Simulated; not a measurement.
# Magnetic state of KFeF3 from several starts, part 2 of 2

Does KFeF3 prefer parallel or opposed moments?

Plane-wave spin-polarised DFT; first run at PBEsol with U = 4.5 eV on Fe d; each input names its own settings.

So far, largest site moment (μB): step 2 (start 1: ferro +) 3.46; step 3 (order 2, typed as antiferro q=(0,1/2,1/2) +−) 3.44.

## Step 4: Run 3 (antiferro q=(0,0,1/2) +−)

Level of this step: PBEsol with U = 4.5 eV on Fe d; plane-wave spin-polarised DFT, collinear, default PAW files, self-consistent single point.

A self-consistent run from these starting moments shows which magnetic state they lead to.

The shells start from the occupation matrices of the lowest run so far, in the hope that the orders share one orbital state.

This order needs a doubled cell of 10 atoms.

This run holds the same structure in another cell (b 8.240 → 4.120 Å, c 5.826 → 8.240 Å, α 45.0 → 90.0°).

The input, input.yaml:

```yaml
crystal:
  lattice:
    - [4.1198, 0.0, 0.0]
    - [0.0, 4.1198, 0.0]
    - [0.0, 0.0, 8.2396]
  atoms:
    - { symbol: K, position: [0.5, 0.5, 0.25] }
    - { symbol: K, position: [0.5, 0.5, 0.75] }
    - { symbol: Fe, position: [0.0, 0.0, 0.0], spin: 4.0 }
    - { symbol: Fe, position: [0.0, 0.0, 0.5], spin: -4.0 }
    - { symbol: F, position: [0.5, 0.0, 0.0] }
    - { symbol: F, position: [0.5, 0.0, 0.5] }
    - { symbol: F, position: [0.0, 0.5, 0.0] }
    - { symbol: F, position: [0.0, 0.5, 0.5] }
    - { symbol: F, position: [0.0, 0.0, 0.25] }
    - { symbol: F, position: [0.0, 0.0, 0.75] }
magnetization:
  spin_polarized: true
kpoints:
  mp_grid: { grid: [8, 8, 4] }
hamiltonian:
  xc: pbesol
  hubbard:
    occupation_matrices:
      a1_more:
        matrix:
          - [0.9945, 0.0, 0.0, -0.0004, 0.0]
          - [0.0, 0.998, 0.0, 0.0, 0.0]
          - [0.0, 0.0, 0.998, 0.0, 0.0]
          - [-0.0004, 0.0, 0.0, 0.995, 0.0]
          - [0.0, 0.0, 0.0, 0.0, 0.998]
      a1_less:
        matrix:
          - [0.0871, 0.0025, 0.0, 0.0002, 0.0]
          - [0.0025, 0.0298, 0.0, 0.004, 0.0]
          - [0.0, 0.0, 0.51, 0.0, -0.4819]
          - [0.0002, 0.004, 0.0, 0.0814, 0.0]
          - [0.0, 0.0, -0.4819, 0.0, 0.5158]
    sites:
      - { site: 2, l: d, u_eff: 4.5, starting_ns: [{ spin: up, occupation_matrix: a1_more }, { spin: down, occupation_matrix: a1_less }] }
      - { site: 3, l: d, u_eff: 4.5, starting_ns: [{ spin: up, occupation_matrix: a1_less }, { spin: down, occupation_matrix: a1_more }] }
scf:
  occupations: { method: fermi_dirac, width: 0.1 }
  lower_state_search: "off"
checkpoint:
  write: ground.run
  compress: false
  write_wavefunctions: false
  write_every: 100000
```

The run is started by

```bash
$ dft run input.yaml --threads 8 --pin off --max-ram 15360MiB --backend cpu --events-out ev --progress --plain --runs-dir out
```

Numbers of over 12 decimals in the logs are rounded to 6 here.

Output:

```text
[...]
Crystal: 10 atoms, lattice volume = 139.849 Å³
Basis set: ecut = 420 eV, 2763 PW (Γ)
Bands: 60, of which v1, the nominal top of the filled ones, is band 46 counted from 1 (45 counted from 0)
Symmetry: 4 space group operations
k-points: 90 of 256
[...]
Starting moments: Σ|m| = 8 μB on 2 of 10 sites
[...]
Free energy (F): -16736.758535 eV
[...]
Internal energy: -16736.758535 eV  (E = F + TS)
E sigma→0 (E₀):  -16736.758535 eV
Entropy (-TS):   -0.000000 eV (-0.000 meV/atom)
Fermi energy:    7.818978 eV
[...]
--- Specified on-site occupations, and those of the state reported ---
  electrons in the specified blocks: 12.4152 specified, 12.4125 found
[...]
Occupation matrices written to <dir>
[key lines of the parts left out:]
SCF converged after 13 iterations
Magnetization: 0.0000 μB (46.0000 up, 46.0000 down)
```

Wall time 12 s (8 threads of Arm Neoverse V1, shared host); peak memory 1.5 GiB; 90 s of CPU time.

Site moment by atom:

```
atom  site moment (μB)
  K1              0.00
  K2              0.00
 Fe3              3.45
 Fe4             -3.45
  F5              0.05
  F6             -0.05
  F7              0.05
  F8             -0.05
  F9              0.00
 F10              0.00
```

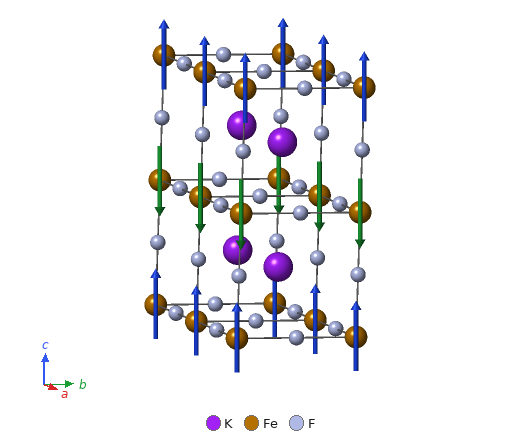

Site moment as arrows, the longest 3.45 μB. Up and down stand for the sign. Arrows give size and sign along the axis of quantisation, drawn up and down the page. The two directions have two colours. 2×1×1 cells are drawn. Some periodic images of atoms are drawn too.

The run ends antiferromagnetic, with moments up to 3.45 μB, 3.05 meV an atom below the first run in free energy.

## Step 5: Order 4, typed as antiferro q=(1/2,1/2,1/2) +−

The shells start from the occupation matrices of the lowest run so far, in the hope that the orders share one orbital state.

This order needs a doubled cell of 10 atoms.

This run holds the same structure in another cell (a 4.120 → 8.240 Å, b 4.120 → 5.826 Å, c 8.240 → 5.826 Å, α 90.0 → 60.0°, β 90.0 → 45.0°, γ 90.0 → 45.0°).

input.yaml, the sections that differ from step 4:

```yaml
crystal:
  lattice:
    - [8.2396, 0.0, 0.0]
    - [4.1198, 4.1198, 0.0]
    - [4.1198, 0.0, 4.1198]
  atoms:
    - { symbol: K, position: [0.75, 0.5, 0.5] }
    - { symbol: K, position: [0.25, 0.5, 0.5] }
    - { symbol: Fe, position: [0.0, 0.0, 0.0], spin: 4.0 }
    - { symbol: Fe, position: [0.5, 0.0, 0.0], spin: -4.0 }
    - { symbol: F, position: [0.25, 0.0, 0.0] }
    - { symbol: F, position: [0.75, 0.0, 0.0] }
    - { symbol: F, position: [0.75, 0.5, 0.0] }
    - { symbol: F, position: [0.25, 0.5, 0.0] }
    - { symbol: F, position: [0.75, 0.0, 0.5] }
    - { symbol: F, position: [0.25, 0.0, 0.5] }
kpoints:
  mp_grid: { grid: [4, 8, 8] }
# magnetization, hamiltonian, scf, checkpoint: as in step 4
```

Output:

```text
[...]
Crystal: 10 atoms, lattice volume = 139.849 Å³
Basis set: ecut = 420 eV, 2733 PW (Γ)
Bands: 60, of which v1, the nominal top of the filled ones, is band 46 counted from 1 (45 counted from 0)
Symmetry: 4 space group operations
k-points: 86 of 256
[...]
Starting moments: Σ|m| = 8 μB on 2 of 10 sites
[...]
Free energy (F): -16736.813807 eV
[...]
Internal energy: -16736.813807 eV  (E = F + TS)
E sigma→0 (E₀):  -16736.813807 eV
Entropy (-TS):   -0.000000 eV (-0.000 meV/atom)
Fermi energy:    7.785381 eV
[...]
--- Specified on-site occupations, and those of the state reported ---
  electrons in the specified blocks: 12.4152 specified, 12.4300 found
[...]
Occupation matrices written to <dir>
[key lines of the parts left out:]
SCF converged after 13 iterations
Magnetization: 0.0000 μB (46.0000 up, 46.0000 down)
```

It took 9.8 s on 8 threads; peak memory 1.5 GiB.

The run ends antiferromagnetic, with moments up to 3.43 μB, 8.57 meV an atom below the first run in free energy.

## Step 6: Start 5: antiferro q=(0,1/2,1/2) +−

The same order again, its shells started from the orbital state of the lowest run.

The input, input.yaml:

```yaml
crystal:
  lattice:
    - [4.1198, 0.0, 0.0]
    - [0.0, 8.2396, 0.0]
    - [0.0, 4.1198, 4.1198]
  atoms:
    - { symbol: K, position: [0.5, 0.0, 0.5] }
    - { symbol: K, position: [0.5, 0.5, 0.5] }
    - { symbol: Fe, position: [0.0, 0.0, 0.0], spin: 4.0 }
    - { symbol: Fe, position: [0.0, 0.5, 0.0], spin: -4.0 }
    - { symbol: F, position: [0.5, 0.0, 0.0] }
    - { symbol: F, position: [0.5, 0.5, 0.0] }
    - { symbol: F, position: [0.0, 0.25, 0.0] }
    - { symbol: F, position: [0.0, 0.75, 0.0] }
    - { symbol: F, position: [0.0, 0.75, 0.5] }
    - { symbol: F, position: [0.0, 0.25, 0.5] }
magnetization:
  spin_polarized: true
kpoints:
  mp_grid: { grid: [8, 4, 8] }
hamiltonian:
  xc: pbesol
  hubbard:
    occupation_matrices:
      a1_more:
        matrix:
          - [0.9943, 0.0, 0.0, 0.0, 0.0]
          - [0.0, 0.998, 0.0, 0.0001, 0.0]
          - [0.0, 0.0, 0.998, 0.0, 0.0]
          - [0.0, 0.0001, 0.0, 0.9943, 0.0]
          - [0.0, 0.0, 0.0, 0.0, 0.998]
      a1_less:
        matrix:
          - [0.0884, 0.0024, 0.0, -0.0026, 0.0]
          - [0.0024, 0.0302, 0.0, 0.0041, 0.0]
          - [0.0, 0.0, 0.5101, 0.0, -0.4821]
          - [-0.0026, 0.0041, 0.0, 0.0853, 0.0]
          - [0.0, 0.0, -0.4821, 0.0, 0.5156]
    sites:
      - { site: 2, l: d, u_eff: 4.5, starting_ns: [{ spin: up, occupation_matrix: a1_more }, { spin: down, occupation_matrix: a1_less }] }
      - { site: 3, l: d, u_eff: 4.5, starting_ns: [{ spin: up, occupation_matrix: a1_less }, { spin: down, occupation_matrix: a1_more }] }
scf:
  occupations: { method: fermi_dirac, width: 0.1 }
  lower_state_search: "off"
checkpoint:
  write: ground.run
  compress: false
  write_wavefunctions: false
  write_every: 100000
```

Output:

```text
[...]
Crystal: 10 atoms, lattice volume = 139.849 Å³
Basis set: ecut = 420 eV, 2713 PW (Γ)
Bands: 60, of which v1, the nominal top of the filled ones, is band 46 counted from 1 (45 counted from 0)
Symmetry: 4 space group operations
k-points: 86 of 256
[...]
Starting moments: Σ|m| = 8 μB on 2 of 10 sites
[...]
Free energy (F): -16736.787566 eV
[...]
Internal energy: -16736.787566 eV  (E = F + TS)
E sigma→0 (E₀):  -16736.787566 eV
Entropy (-TS):   -0.000000 eV (-0.000 meV/atom)
Fermi energy:    7.782227 eV
[...]
--- Specified on-site occupations, and those of the state reported ---
  electrons in the specified blocks: 12.4244 specified, 12.4213 found
[...]
Occupation matrices written to <dir>
[key lines of the parts left out:]
SCF converged after 15 iterations
Magnetization: 0.0000 μB (46.0000 up, 46.0000 down)
```

Run time: 12 s. Hardware: 8 threads; peak memory 1.5 GiB; 91 s of CPU time.

The run ends antiferromagnetic, with moments up to 3.44 μB, 5.95 meV an atom below the first run in free energy.

It ends on the same state as the earlier run of this order.

## Step 7: Start 6: antiferro q=(0,0,1/2) +−

The same order again, its shells started from the orbital state of the lowest run.

input.yaml, the sections that differ from step 6:

```yaml
crystal:
  lattice:
    - [4.1198, 0.0, 0.0]
    - [0.0, 4.1198, 0.0]
    - [0.0, 0.0, 8.2396]
  atoms:
    - { symbol: K, position: [0.5, 0.5, 0.25] }
    - { symbol: K, position: [0.5, 0.5, 0.75] }
    - { symbol: Fe, position: [0.0, 0.0, 0.0], spin: 4.0 }
    - { symbol: Fe, position: [0.0, 0.0, 0.5], spin: -4.0 }
    - { symbol: F, position: [0.5, 0.0, 0.0] }
    - { symbol: F, position: [0.5, 0.0, 0.5] }
    - { symbol: F, position: [0.0, 0.5, 0.0] }
    - { symbol: F, position: [0.0, 0.5, 0.5] }
    - { symbol: F, position: [0.0, 0.0, 0.25] }
    - { symbol: F, position: [0.0, 0.0, 0.75] }
kpoints:
  mp_grid: { grid: [8, 8, 4] }
# magnetization, hamiltonian, scf, checkpoint: as in step 6
```

Output:

```text
[...]
Crystal: 10 atoms, lattice volume = 139.849 Å³
Basis set: ecut = 420 eV, 2763 PW (Γ)
Bands: 60, of which v1, the nominal top of the filled ones, is band 46 counted from 1 (45 counted from 0)
Symmetry: 4 space group operations
k-points: 90 of 256
[...]
Starting moments: Σ|m| = 8 μB on 2 of 10 sites
[...]
Free energy (F): -16736.758535 eV
[...]
Internal energy: -16736.758535 eV  (E = F + TS)
E sigma→0 (E₀):  -16736.758535 eV
Entropy (-TS):   -0.000000 eV (-0.000 meV/atom)
Fermi energy:    7.818965 eV
[...]
--- Specified on-site occupations, and those of the state reported ---
  electrons in the specified blocks: 12.4244 specified, 12.4125 found
[...]
Occupation matrices written to <dir>
[key lines of the parts left out:]
SCF converged after 13 iterations
Magnetization: 0.0000 μB (46.0000 up, 46.0000 down)
```

It took 12 s on 8 threads; peak memory 1.5 GiB; 89 s of CPU time.

The run ends antiferromagnetic, with moments up to 3.45 μB, 3.05 meV an atom below the first run in free energy.

It ends on the same state as the earlier run of this order.

## Step 8: Start 7: ferro +

An open shell under U can end in several orbital states, so this order is run again from the occupation matrices of the lowest run so far.

The input, input.yaml:

```yaml
crystal:
  lattice:
    - [4.1198, 0.0, 0.0]
    - [0.0, 4.1198, 0.0]
    - [0.0, 0.0, 4.1198]
  atoms:
    - { symbol: K, position: [0.5, 0.5, 0.5] }
    - { symbol: Fe, position: [0.0, 0.0, 0.0], spin: 4.0 }
    - { symbol: F, position: [0.5, 0.0, 0.0] }
    - { symbol: F, position: [0.0, 0.5, 0.0] }
    - { symbol: F, position: [0.0, 0.0, 0.5] }
magnetization:
  spin_polarized: true
kpoints:
  mp_grid: { grid: [8, 8, 8] }
hamiltonian:
  xc: pbesol
  hubbard:
    occupation_matrices:
      a1_more:
        matrix:
          - [0.9943, 0.0, 0.0, 0.0, 0.0]
          - [0.0, 0.998, 0.0, 0.0001, 0.0]
          - [0.0, 0.0, 0.998, 0.0, 0.0]
          - [0.0, 0.0001, 0.0, 0.9943, 0.0]
          - [0.0, 0.0, 0.0, 0.0, 0.998]
      a1_less:
        matrix:
          - [0.0884, 0.0024, 0.0, -0.0026, 0.0]
          - [0.0024, 0.0302, 0.0, 0.0041, 0.0]
          - [0.0, 0.0, 0.5101, 0.0, -0.4821]
          - [-0.0026, 0.0041, 0.0, 0.0853, 0.0]
          - [0.0, 0.0, -0.4821, 0.0, 0.5156]
    sites:
      - { site: 1, l: d, u_eff: 4.5, starting_ns: [{ spin: up, occupation_matrix: a1_more }, { spin: down, occupation_matrix: a1_less }] }
scf:
  occupations: { method: fermi_dirac, width: 0.1 }
  lower_state_search: "off"
checkpoint:
  write: ground.run
  compress: false
  write_wavefunctions: false
  write_every: 100000
```

Output:

```text
[...]
Crystal: 5 atoms, lattice volume = 69.924 Å³
Basis set: ecut = 420 eV, 1357 PW (Γ)
Bands: 30, of which v1, the nominal top of the filled ones, is band 23 counted from 1 (22 counted from 0)
Symmetry: 4 space group operations
k-points: 170 of 512
[...]
Starting moments: Σ|m| = 4 μB on 1 of 5 sites
[...]
Free energy (F): -8368.364039 eV
[...]
Internal energy: -8368.364039 eV  (E = F + TS)
E sigma→0 (E₀):  -8368.364039 eV
Entropy (-TS):   -0.000000 eV (-0.000 meV/atom)
Fermi energy:    7.765261 eV
[...]
--- Specified on-site occupations, and those of the state reported ---
  electrons in the specified blocks: 6.2122 specified, 6.2015 found
[...]
Occupation matrices written to <dir>
[key lines of the parts left out:]
SCF converged after 13 iterations
Magnetization: 4.0000 μB (25.0000 up, 21.0000 down)
```

Run time: 10 s. Hardware: 8 threads; peak memory 0.88 GiB; 75 s of CPU time.

The run ends ferromagnetic, with moments up to 3.46 μB.

It ends on the same state as the earlier run of this order.

## Step 9: The states side by side

Lowest of the starts tried; no proof of the ground state. Ranking, by row:

```
                 typed order        final state  order kept  energy over the lowest (meV an atom)  energy (meV a magnetic atom)  largest moment (μB)  net moment (μB a cell)  atoms
antiferro q=(1/2,1/2,1/2) +-  antiferromagnetic         yes                                     0                             0                3.434                       0     10
  antiferro q=(0,1/2,1/2) +-  antiferromagnetic         yes                                 2.624                         13.12                3.443                       0     10
    antiferro q=(0,0,1/2) +-  antiferromagnetic         yes                                 5.527                         27.64                3.451                       0     10
                     ferro +      ferromagnetic         yes                                 8.573                         42.86                 3.46                       4      5
```

## Step 10: Check by the couplings

Couplings from a run on the lowest state (constrained moments), the nearest shells, then any above a tenth of the largest J:

```
 pair  distance (Å)  mean J (meV)  range within the shell (meV)
Fe–Fe          4.12         -3.46                         0.015
Fe–Fe          5.83       -0.0363                         0.011
Fe–Fe          7.14      -0.00103                             0
Fe–Fe          8.24        0.0225                             0
Fe–Fe          9.21        2.5e-4                             0
```

With E = −Σ J e·e over ordered pairs, summed pair by pair out to 10.09 Å, the orders cost (meV a magnetic atom):

```
                 typed order  self-consistent  from the couplings
antiferro q=(1/2,1/2,1/2) +-              0.0                 0.0
  antiferro q=(0,1/2,1/2) +-             13.1                13.3
    antiferro q=(0,0,1/2) +-             27.6                27.1
                     ferro +             42.9                41.5
```

## Step 11: What came out

```json
{"lowest state found": "antiferromagnetic (typed antiferro q=(1/2,1/2,1/2) +−)", "largest site moment in that state": "3.43 μB", "net moment a cell in that state": "0 μB", "next state": "antiferromagnetic, 13.1 meV a magnetic atom higher"}
```

Of the runs that finished, the antiferromagnetic state from the start «antiferro q=(1/2,1/2,1/2) +−» lies lowest, with moments up to 3.43 μB, 13 meV a magnetic atom below the next, another antiferromagnetic state. The moments on Fe change by no more than 1 % between the orders, so they keep their size. The couplings rank the orders as the self-consistent runs do; the largest miss is 1.35 meV, on an order at 42.9 meV.

What this leaves open: Only 4 distinct end states were reached, which is no proof of the ground state: further patterns and wavevectors are not in the ranking. The cell is a database entry; whether it is the phase that this substance takes at low temperature was not checked, so the results belong to this structure alone. The program's own search for lower states was off in the run that this rests on.

[Logs and program files are shortened in this print: banners, set-up blocks, solver, clock and traceback lines can be left out without a mark of their own.]

[Logs are printed without paths, hosts, clocks, repeated set-up lines and the standing remarks that a program may print on its own settings, such as how far it seeks lower states.]

[Hosts, paths, dates, database ids (printed as entryN), source tags and the programs' standing remarks are cut or masked in the printed files.]

[Where a cell is said to come from a database of computed structures, the database is the Materials Project.]
